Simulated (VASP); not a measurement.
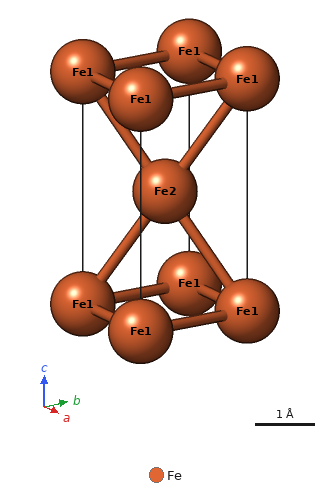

Fig. 1: The structure as given in the input (ball-and-stick view of the cell of the calculation, seen slightly off an axis; atoms are numbered from 1 in the order of the input). Near neighbours in the crystal (not all of them lie inside the picture): Fe has 8 Fe at 2.50 Å.

Run report: Fe, geometry relaxation (part 1 of 4)

System: Fe (2 atoms in the cell).
Method: Kohn-Sham DFT of a periodic cell, LDA, VASP PAW LDA potentials, recommended, spin-polarised (VASP 6.6.1).

The structure derives from an entry of the Crystallography Open Database.

INCAR:
```
PREC = Accurate
ENCUT = 600
EDIFF = 1E-6
ISMEAR = 1
SIGMA = 0.1
LREAL = False
LASPH = True
NELM = 150
ALGO = Normal
ISIF = 3
LWAVE = False
LCHARG = False
ISPIN = 2
MAGMOM = 2.5 -2.5
LORBIT = 11
LMAXMIX = 4
GGA = CA
IBRION = 2
NSW = 90
EDIFFG = -0.01
AMIX = 0.2
BMIX = 1E-4
AMIX_MAG = 0.8
BMIX_MAG = 1E-4
```

KPOINTS:
```
Automatic mesh
0
Gamma
  16 16 10
```

POSCAR:
```
Fe
1.0
    1.4430000000     -1.4430000000      1.4430000000
   -1.4430000000      1.4430000000      1.4430000000
   -2.8860000000     -2.8860000000      0.0000000000
Fe
2
Direct
    0.0000000000      0.0000000000      0.0000000000
    0.5000000000      0.5000000000      0.5000000000
```

Command:
```bash
cat potpaw_LDA.64/Fe/POTCAR > POTCAR
mpirun -np 1 vasp_std > vasp.out
```

OSZICAR:
```
N       E                     dE             d eps       ncg     rms          rms(c)
DAV:   1     0.941482068543E+02    0.94148E+02   -0.81657E+03 21176   0.194E+03
DAV:   2    -0.162394441680E+02   -0.11039E+03   -0.10312E+03 21180   0.315E+02
DAV:   3    -0.204959474702E+02   -0.42565E+01   -0.36197E+01 24276   0.831E+01
DAV:   4    -0.206229341339E+02   -0.12699E+00   -0.12120E+00 22212   0.135E+01
DAV:   5    -0.206244424112E+02   -0.15083E-02   -0.15065E-02 23280   0.118E+00    0.155E+01
DAV:   6    -0.180518356502E+02    0.25726E+01   -0.72653E+00 22324   0.549E+01    0.655E+00
DAV:   7    -0.177825015058E+02    0.26933E+00   -0.15653E+00 22688   0.244E+01    0.376E+00
DAV:   8    -0.177631612870E+02    0.19340E-01   -0.35696E-02 21820   0.391E+00    0.266E+00
DAV:   9    -0.177450147101E+02    0.18147E-01   -0.51861E-03 33912   0.165E+00    0.157E+00
DAV:  10    -0.177342093039E+02    0.10805E-01   -0.15412E-02 21280   0.279E+00    0.333E-01
DAV:  11    -0.177341093661E+02    0.99938E-04   -0.75939E-04 21656   0.728E-01    0.112E-01
DAV:  12    -0.177341125005E+02   -0.31344E-05   -0.83557E-05 29680   0.185E-01    0.693E-02
DAV:  13    -0.177340916089E+02    0.20892E-04   -0.39735E-05 30012   0.165E-01    0.161E-02
DAV:  14    -0.177340906513E+02    0.95768E-06   -0.86049E-06 21156   0.566E-02
   1 F= -.17734091E+02 E0= -.17733796E+02  d E =-.177341E+02  mag=     0.0000
       N       E                     dE             d eps       ncg     rms          rms(c)
DAV:   1    -0.316692136525E+02   -0.13935E+02   -0.31048E+02 21056   0.326E+02    0.451E+01
DAV:   2    -0.216269704053E+02    0.10042E+02   -0.17871E+01 21440   0.915E+01    0.172E+01
DAV:   3    -0.183302030293E+02    0.32968E+01   -0.10030E+01 21536   0.684E+01    0.648E+00
DAV:   4    -0.179547696826E+02    0.37543E+00   -0.14527E-01 28840   0.553E+00    0.413E+00
DAV:   5    -0.177406814231E+02    0.21409E+00   -0.66419E-02 21144   0.401E+00    0.204E+00
DAV:   6    -0.176994744285E+02    0.41207E-01   -0.52484E-02 21096   0.388E+00    0.370E-01
DAV:   7    -0.177002709368E+02   -0.79651E-03   -0.13441E-03 28448   0.670E-01    0.156E-01
DAV:   8    -0.177004309426E+02   -0.16001E-03   -0.45314E-05 26324   0.959E-02    0.920E-02
DAV:   9    -0.177004182090E+02    0.12734E-04   -0.35888E-05 23204   0.154E-01    0.176E-02
DAV:  10    -0.177004187567E+02   -0.54768E-06   -0.30466E-06 18492   0.370E-02
   2 F= -.17700419E+02 E0= -.17700456E+02  d E =0.336719E-01  mag=     0.0000
       N       E                     dE             d eps       ncg     rms          rms(c)
DAV:   1    -0.216006500597E+02   -0.39002E+01   -0.86815E+01 21024   0.213E+02    0.155E+01
DAV:   2    -0.187800374420E+02    0.28206E+01   -0.58677E+00 21336   0.523E+01    0.748E+00
DAV:   3    -0.183155255825E+02    0.46451E+00   -0.13321E+00 22856   0.233E+01    0.326E+00
DAV:   4    -0.182319642414E+02    0.83561E-01   -0.18324E-02 25696   0.214E+00    0.197E+00
DAV:   5    -0.181759175084E+02    0.56047E-01   -0.45581E-02 21080   0.398E+00    0.328E-01
DAV:   6    -0.181763415876E+02   -0.42408E-03   -0.20765E-03 22748   0.858E-01    0.210E-01
DAV:   7    -0.181767773596E+02   -0.43577E-03   -0.37855E-04 29988   0.474E-01    0.864E-02
DAV:   8    -0.181767830501E+02   -0.56905E-05   -0.34935E-05 23912   0.113E-01    0.462E-02
DAV:   9    -0.181767752620E+02    0.77881E-05   -0.10133E-05 22200   0.693E-02    0.123E-02
DAV:  10    -0.181767764291E+02   -0.11671E-05   -0.24001E-06 13416   0.432E-02    0.564E-03
DAV:  11    -0.181767765222E+02   -0.93047E-07   -0.56651E-07 10604   0.168E-02
   3 F= -.18176777E+02 E0= -.18176595E+02  d E =-.442686E+00  mag=    -0.0000
       N       E                     dE             d eps       ncg     rms          rms(c)
DAV:   1    -0.181791665551E+02   -0.23901E-02   -0.45428E-02 21056   0.458E+00    0.392E-01
DAV:   2    -0.181775136372E+02    0.16529E-02   -0.35589E-03 21224   0.130E+00    0.162E-01
DAV:   3    -0.181772527476E+02    0.26089E-03   -0.84952E-04 22800   0.586E-01    0.573E-02
DAV:   4    -0.181772117730E+02    0.40975E-04   -0.95960E-06 21160   0.541E-02    0.353E-02
DAV:   5    -0.181771796742E+02    0.32099E-04   -0.21150E-05 21076   0.796E-02    0.713E-03
DAV:   6    -0.181771794799E+02    0.19429E-06   -0.19230E-06 13124   0.308E-02
   4 F= -.18177179E+02 E0= -.18177002E+02  d E =-.443089E+00  mag=    -0.0000
       N       E                     dE             d eps       ncg     rms          rms(c)
DAV:   1    -0.181790256400E+02   -0.18460E-02   -0.43761E-02 21056   0.449E+00    0.384E-01
DAV:   2    -0.181774435291E+02    0.15821E-02   -0.33960E-03 21224   0.128E+00    0.159E-01
DAV:   3    -0.181771926436E+02    0.25089E-03   -0.82341E-04 22720   0.578E-01    0.557E-02
DAV:   4    -0.181771544489E+02    0.38195E-04   -0.92916E-06 21160   0.530E-02    0.343E-02
DAV:   5    -0.181771245938E+02    0.29855E-04   -0.20416E-05 21056   0.781E-02    0.704E-03
DAV:   6    -0.181771244443E+02    0.14946E-06   -0.18593E-06 12852   0.302E-02
   5 F= -.18177124E+02 E0= -.18176950E+02  d E =-.443034E+00  mag=    -0.0000
       N       E                     dE             d eps       ncg     rms          rms(c)
DAV:   1    -0.183521908218E+02   -0.17507E+00   -0.51243E+00 21544   0.250E+01    0.251E+00
DAV:   2    -0.183019813011E+02    0.50210E-01   -0.49263E-02 25976   0.429E+00    0.167E+00
DAV:   3    -0.182601824681E+02    0.41799E-01   -0.35380E-02 32544   0.396E+00    0.433E-01
DAV:   4    -0.182570077763E+02    0.31747E-02   -0.32920E-03 22960   0.980E-01    0.195E-01
DAV:   5    -0.182559909391E+02    0.10168E-02   -0.46380E-04 25168   0.395E-01    0.901E-02
DAV:   6    -0.182557064386E+02    0.28450E-03   -0.10728E-04 29196   0.249E-01    0.465E-02
DAV:   7    -0.182556380174E+02    0.68421E-04   -0.40226E-05 28388   0.156E-01    0.210E-02
DAV:   8    -0.182556339089E+02    0.41084E-05   -0.69240E-06 25776   0.643E-02    0.625E-03
DAV:   9    -0.182556340583E+02   -0.14936E-06   -0.36672E-07 10568   0.123E-02
   6 F= -.18255634E+02 E0= -.18255888E+02  d E =-.785096E-01  mag=     0.0000
       N       E                     dE             d eps       ncg     rms          rms(c)
DAV:   1    -0.192763299345E+02   -0.10207E+01   -0.43209E+01 21432   0.735E+01    0.769E+00
DAV:   2    -0.188771367996E+02    0.39919E+00   -0.50348E-01 23952   0.128E+01    0.506E+00
DAV:   3    -0.185337302605E+02    0.34341E+00   -0.32044E-01 31744   0.120E+01    0.150E+00
DAV:   4    -0.185007090579E+02    0.33021E-01   -0.33175E-02 22600   0.317E+00    0.628E-01
DAV:   5    -0.184933977060E+02    0.73114E-02   -0.36312E-03 21700   0.111E+00    0.353E-01
DAV:   6    -0.184902246462E+02    0.31731E-02   -0.12034E-03 28440   0.825E-01    0.194E-01
DAV:   7    -0.184895531086E+02    0.67154E-03   -0.62873E-04 28328   0.574E-01    0.757E-02
DAV:   8    -0.184895673331E+02   -0.14225E-04   -0.50364E-05 31324   0.182E-01    0.263E-02
DAV:   9    -0.184895670223E+02    0.31082E-06   -0.10974E-05 28264   0.793E-02    0.103E-02
DAV:  10    -0.184895666682E+02    0.35403E-06   -0.82819E-07 10744   0.273E-02
   7 F= -.18489567E+02 E0= -.18489643E+02  d E =-.312442E+00  mag=     0.0000
       N       E                     dE             d eps       ncg     rms          rms(c)
DAV:   1    -0.218535750971E+02   -0.33640E+01   -0.17241E+02 21296   0.151E+02    0.168E+01
DAV:   2    -0.199517480797E+02    0.19018E+01   -0.28629E+00 23768   0.278E+01    0.107E+01
DAV:   3    -0.183743356356E+02    0.15774E+01   -0.19580E+00 29872   0.278E+01    0.282E+00
DAV:   4    -0.182420448611E+02    0.13229E+00   -0.18882E-01 21904   0.841E+00    0.143E+00
DAV:   5    -0.182028719677E+02    0.39173E-01   -0.32477E-02 24304   0.338E+00    0.795E-01
DAV:   6    -0.181912987659E+02    0.11573E-01   -0.10689E-02 28552   0.248E+00    0.451E-01
DAV:   7    -0.181904880424E+02    0.81072E-03   -0.88748E-03 32328   0.255E+00    0.198E-01
DAV:   8    -0.181907658538E+02   -0.27781E-03   -0.14027E-03 34536   0.948E-01    0.967E-02
DAV:   9    -0.181907514484E+02    0.14405E-04   -0.37425E-04 33160   0.510E-01    0.453E-02
DAV:  10    -0.181907734408E+02   -0.21992E-04   -0.78937E-05 35152   0.219E-01    0.322E-02
DAV:  11    -0.181907934386E+02   -0.19998E-04   -0.15606E-04 32576   0.334E-01    0.114E-02
DAV:  12    -0.181907960691E+02   -0.26304E-05   -0.15473E-05 29132   0.892E-02    0.366E-03
DAV:  13    -0.181907962945E+02   -0.22541E-06   -0.14785E-06 11468   0.279E-02
   8 F= -.18190796E+02 E0= -.18190845E+02  d E =-.136719E-01  mag=     0.0000
       N       E                     dE             d eps       ncg     rms          rms(c)
DAV:   1    -0.210234864450E+02   -0.28327E+01   -0.11654E+02 21488   0.163E+02    0.129E+01
DAV:   2    -0.194710080091E+02    0.15525E+01   -0.32361E+00 21856   0.429E+01    0.772E+00
DAV:   3    -0.187808844788E+02    0.69012E+00   -0.10473E+00 25352   0.210E+01    0.293E+00
DAV:   4    -0.186313197828E+02    0.14956E+00   -0.12911E-01 21880   0.649E+00    0.127E+00
DAV:   5    -0.185996860162E+02    0.31634E-01   -0.14966E-02 21656   0.183E+00    0.628E-01
DAV:   6    -0.185886567456E+02    0.11029E-01   -0.82099E-03 27160   0.215E+00    0.137E-01
DAV:   7    -0.185887067165E+02   -0.49971E-04   -0.22073E-04 21472   0.276E-01    0.106E-01
DAV:   8    -0.185887631261E+02   -0.56410E-04   -0.22069E-05 27192   0.631E-02    0.818E-03
DAV:   9    -0.185887621930E+02    0.93305E-06   -0.21551E-06 13320   0.315E-02
   9 F= -.18588762E+02 E0= -.18588492E+02  d E =-.411638E+00  mag=     0.0000
       N       E                     dE             d eps       ncg     rms          rms(c)
DAV:   1    -0.191036612180E+02   -0.51490E+00   -0.24952E+01 21376   0.631E+01    0.613E+00
DAV:   2    -0.187874097676E+02    0.31625E+00   -0.38137E-01 24120   0.119E+01    0.372E+00
DAV:   3    -0.186024070935E+02    0.18500E+00   -0.21690E-01 27624   0.951E+00    0.108E+00
DAV:   4    -0.185723480859E+02    0.30059E-01   -0.36328E-02 21888   0.344E+00    0.314E-01
DAV:   5    -0.185681076105E+02    0.42405E-02   -0.17511E-03 22720   0.778E-01    0.172E-01
DAV:   6    -0.185663313068E+02    0.17763E-02   -0.12252E-03 28296   0.840E-01    0.593E-02
DAV:   7    -0.185663454558E+02   -0.14149E-04   -0.38560E-05 25892   0.858E-02    0.121E-02
DAV:   8    -0.185663431947E+02    0.22612E-05   -0.20980E-06 16396   0.288E-02    0.184E-03
DAV:   9    -0.185663432336E+02   -0.38935E-07   -0.21224E-07 10528   0.840E-03
  10 F= -.18566343E+02 E0= -.18566378E+02  d E =-.389219E+00  mag=     0.0000
       N       E                     dE             d eps       ncg     rms          rms(c)
DAV:   1    -0.187494687625E+02   -0.18313E+00   -0.64211E+00 21424   0.352E+01    0.304E+00
DAV:   2    -0.186659142965E+02    0.83554E-01   -0.11470E-01 21992   0.777E+00    0.182E+00
DAV:   3    -0.186237229374E+02    0.42191E-01   -0.58464E-02 25944   0.496E+00    0.598E-01
DAV:   4    -0.186151409909E+02    0.85819E-02   -0.10430E-02 21880   0.186E+00    0.171E-01
DAV:   5    -0.186142335003E+02    0.90749E-03   -0.39743E-04 22332   0.373E-01    0.967E-02
DAV:   6    -0.186137923791E+02    0.44112E-03   -0.31578E-04 27532   0.415E-01    0.324E-02
DAV:   7    -0.186137965845E+02   -0.42054E-05   -0.95969E-06 23980   0.420E-02    0.845E-03
DAV:   8    -0.186137964109E+02    0.17362E-06   -0.64233E-07 10600   0.164E-02
  11 F= -.18613796E+02 E0= -.18613594E+02  d E =-.436672E+00  mag=     0.0000
       N       E                     dE             d eps       ncg     rms          rms(c)
DAV:   1    -0.189599351313E+02   -0.34614E+00   -0.10589E+01 21280   0.581E+01    0.468E+00
DAV:   2    -0.187105867273E+02    0.24935E+00   -0.41850E-01 21920   0.150E+01    0.233E+00
DAV:   3    -0.186471231516E+02    0.63464E-01   -0.14407E-01 23888   0.771E+00    0.876E-01
DAV:   4    -0.186294248156E+02    0.17698E-01   -0.16741E-02 21816   0.236E+00    0.277E-01
DAV:   5    -0.186281298247E+02    0.12950E-02   -0.77242E-04 21976   0.469E-01    0.160E-01
DAV:   6    -0.186273837701E+02    0.74605E-03   -0.70172E-04 25200   0.574E-01    0.390E-02
DAV:   7    -0.186274010529E+02   -0.17283E-04   -0.24950E-05 21104   0.743E-02    0.229E-02
DAV:   8    -0.186273993109E+02    0.17420E-05   -0.34064E-06 18960   0.355E-02    0.210E-03
DAV:   9    -0.186273992996E+02    0.11348E-07   -0.14551E-07 10544   0.762E-03
  12 F= -.18627399E+02 E0= -.18627426E+02  d E =-.136029E-01  mag=     0.0000
       N       E                     dE             d eps       ncg     rms          rms(c)
DAV:   1    -0.186854746379E+02   -0.58075E-01   -0.15856E+00 21256   0.216E+01    0.184E+00
DAV:   2    -0.186496597440E+02    0.35815E-01   -0.59851E-02 21968   0.544E+00    0.923E-01
DAV:   3    -0.186392680516E+02    0.10392E-01   -0.23674E-02 23368   0.318E+00    0.329E-01
DAV:   4    -0.186365944878E+02    0.26736E-02   -0.27617E-03 22016   0.971E-01    0.956E-02
DAV:   5    -0.186363710594E+02    0.22343E-03   -0.18968E-04 22224   0.264E-01    0.406E-02
DAV:   6    -0.186363023259E+02    0.68733E-04   -0.99818E-05 21704   0.226E-01    0.149E-02
DAV:   7    -0.186363050826E+02   -0.27567E-05   -0.67956E-06 20976   0.465E-02    0.586E-03
DAV:   8    -0.186363046387E+02    0.44392E-06   -0.83667E-07 10524   0.200E-02
  13 F= -.18636305E+02 E0= -.18636168E+02  d E =-.225082E-01  mag=     0.0000
       N       E                     dE             d eps       ncg     rms          rms(c)
DAV:   1    -0.186533335888E+02   -0.17029E-01   -0.44332E-01 21296   0.736E+00    0.730E-01
DAV:   2    -0.186491375548E+02    0.41960E-02   -0.28620E-03 28136   0.102E+00    0.477E-01
DAV:   3    -0.186458864654E+02    0.32511E-02   -0.22292E-03 32912   0.940E-01    0.772E-02
DAV:   4    -0.186455995471E+02    0.28692E-03   -0.13445E-04 26432   0.242E-01    0.433E-02
DAV:   5    -0.186454748147E+02    0.12473E-03   -0.71067E-05 27192   0.176E-01    0.116E-02
DAV:   6    -0.186454740251E+02    0.78962E-06   -0.16654E-06 15216   0.197E-02
  14 F= -.18645474E+02 E0= -.18645300E+02  d E =-.916939E-02  mag=     0.0000
       N       E                     dE             d eps       ncg     rms          rms(c)
DAV:   1    -0.186732885094E+02   -0.27814E-01   -0.12378E+00 21280   0.123E+01    0.121E+00
DAV:   2    -0.186615316275E+02    0.11757E-01   -0.80322E-03 28144   0.172E+00    0.794E-01
DAV:   3    -0.186522658837E+02    0.92657E-02   -0.70299E-03 32632   0.158E+00    0.125E-01
DAV:   4    -0.186515065624E+02    0.75932E-03   -0.36967E-04 25776   0.384E-01    0.723E-02
DAV:   5    -0.186511328942E+02    0.37367E-03   -0.21723E-04 27772   0.318E-01    0.198E-02
DAV:   6    -0.186511306799E+02    0.22143E-05   -0.53427E-06 21568   0.328E-02    0.774E-03
DAV:   7    -0.186511295927E+02    0.10872E-05   -0.10280E-06 11104   0.305E-02    0.246E-03
DAV:   8    -0.186511295562E+02    0.36508E-07   -0.26217E-07 10512   0.108E-02
  15 F= -.18651130E+02 E0= -.18651031E+02  d E =-.148249E-01  mag=    -0.0000
       N       E                     dE             d eps       ncg     rms          rms(c)
DAV:   1    -0.186511761146E+02   -0.46522E-04   -0.20073E-03 21280   0.496E-01    0.486E-02
DAV:   2    -0.186511573509E+02    0.18764E-04   -0.14068E-05 27592   0.730E-02    0.319E-02
DAV:   3    -0.186511423776E+02    0.14973E-04   -0.10286E-05 29512   0.634E-02    0.503E-03
DAV:   4    -0.186511411820E+02    0.11956E-05   -0.61159E-07 11920   0.161E-02    0.294E-03
DAV:   5    -0.186511405694E+02    0.61258E-06   -0.35041E-07 10512   0.107E-02
  16 F= -.18651141E+02 E0= -.18651041E+02  d E =-.148359E-01  mag=    -0.0000
       N       E                     dE             d eps       ncg     rms          rms(c)
DAV:   1    -0.186511566755E+02   -0.15494E-04   -0.11981E-03 21264   0.383E-01    0.377E-02
DAV:   2    -0.186511455027E+02    0.11173E-04   -0.82642E-06 25048   0.559E-02    0.248E-02
DAV:   3    -0.186511364810E+02    0.90217E-05   -0.58869E-06 23112   0.484E-02    0.393E-03
DAV:   4    -0.186511357877E+02    0.69326E-06   -0.95599E-07 13464   0.166E-02
  17 F= -.18651136E+02 E0= -.18651035E+02  d E =-.148311E-01  mag=    -0.0000
       N       E                     dE             d eps       ncg     rms          rms(c)
DAV:   1    -0.186515334802E+02   -0.39700E-03   -0.10345E-02 21248   0.190E+00    0.154E-01
DAV:   2    -0.186512702919E+02    0.26319E-03   -0.45559E-04 21840   0.480E-01    0.750E-02
DAV:   3    -0.186512039778E+02    0.66314E-04   -0.17822E-04 23040   0.277E-01    0.256E-02
DAV:   4    -0.186511869563E+02    0.17022E-04   -0.19983E-05 21792   0.871E-02    0.805E-03
DAV:   5    -0.186511859082E+02    0.10480E-05   -0.23486E-06 15624   0.334E-02    0.315E-03
DAV:   6    -0.186511855708E+02    0.33741E-06   -0.97419E-07 10512   0.231E-02
  18 F= -.18651186E+02 E0= -.18651089E+02  d E =-.497831E-04  mag=    -0.0000
       N       E                     dE             d eps       ncg     rms          rms(c)
DAV:   1    -0.186511893576E+02   -0.34493E-05   -0.93969E-05 21216   0.181E-01    0.150E-02
DAV:   2    -0.186511868780E+02    0.24796E-05   -0.42253E-06 19032   0.461E-02    0.737E-03
DAV:   3    -0.186511861876E+02    0.69040E-06   -0.14394E-06 10768   0.268E-02
  19 F= -.18651186E+02 E0= -.18651089E+02  d E =-.503999E-04  mag=    -0.0000
       N       E                     dE             d eps       ncg     rms          rms(c)
DAV:   1    -0.186511868396E+02    0.38360E-07   -0.25579E-05 21232   0.870E-02    0.768E-03
DAV:   2    -0.186511861066E+02    0.73296E-06   -0.11984E-06 10512   0.260E-02
  20 F= -.18651186E+02 E0= -.18651089E+02  d E =-.503189E-04  mag=    -0.0000
       N       E                     dE             d eps       ncg     rms          rms(c)
DAV:   1    -0.186511860798E+02    0.75983E-06   -0.46681E-06 21288   0.391E-02    0.451E-03
DAV:   2    -0.186511858861E+02    0.19367E-06   -0.19734E-07 10512   0.103E-02
  21 F= -.18651186E+02 E0= -.18651089E+02  d E =-.500984E-04  mag=    -0.0000
       N       E                     dE             d eps       ncg     rms          rms(c)
DAV:   1    -0.186513439953E+02   -0.15792E-03   -0.56511E-03 21536   0.102E+00    0.921E-02
DAV:   2    -0.186512644145E+02    0.79581E-04   -0.99693E-05 22384   0.221E-01    0.545E-02
DAV:   3    -0.186512257555E+02    0.38659E-04   -0.55103E-05 24464   0.152E-01    0.180E-02
DAV:   4    -0.186512177298E+02    0.80256E-05   -0.11387E-05 21268   0.637E-02    0.499E-03
DAV:   5    -0.186512167966E+02    0.93329E-06   -0.72551E-07 10576   0.189E-02
  22 F= -.18651217E+02 E0= -.18651124E+02  d E =-.309105E-04  mag=    -0.0000
```

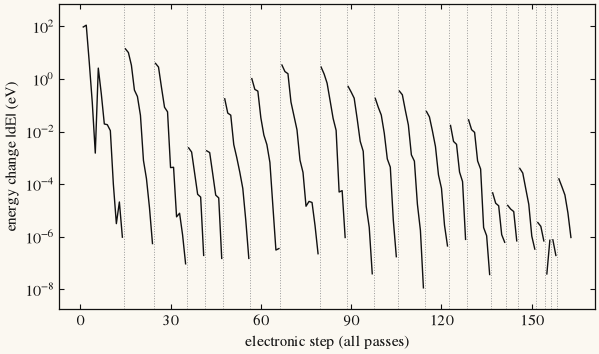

Fig. 2: Convergence of the self-consistent field: energy change |dE| against the electronic step. Each stretch between dotted lines is the SCF of one geometry step of a relaxation. The 22 ionic steps take 2 to 14 electronic steps each. The density is held fixed in the first few steps, and dE rises again when its update begins.

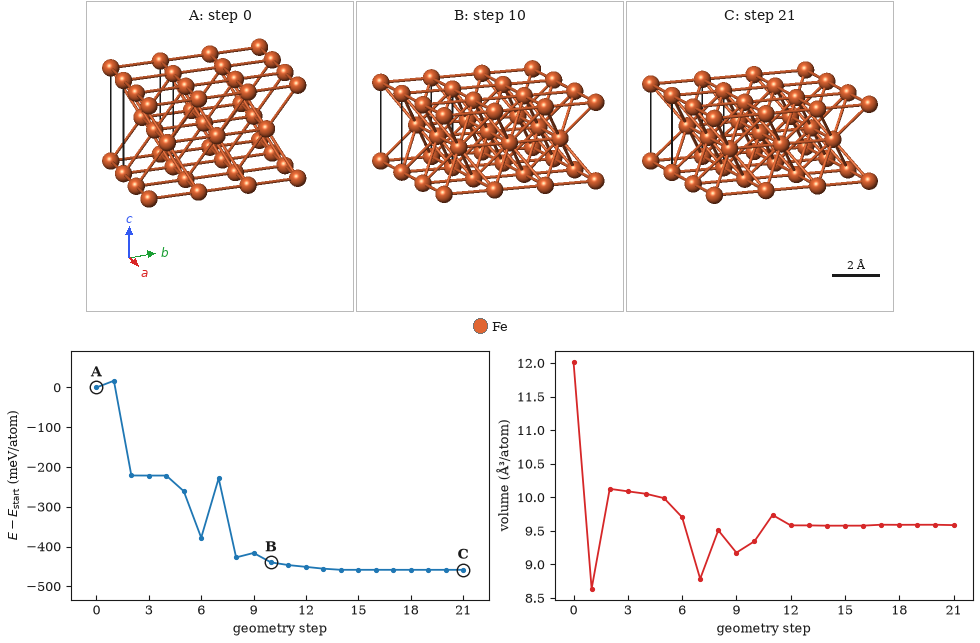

Fig. 3: Frames of the relaxation (ball-and-stick view of the cell of the calculation, repeated 3 × 3 × 1, seen slightly off an axis) above the curves, on which the letters mark them (steps are counted from 0).

Time and hardware: the LDA cell relaxation behind this (2 atoms in its input) took 30 min of wall time on one MPI rank of AMD EPYC 9R45 (Zen 5). The host was shared, so the time is rough.
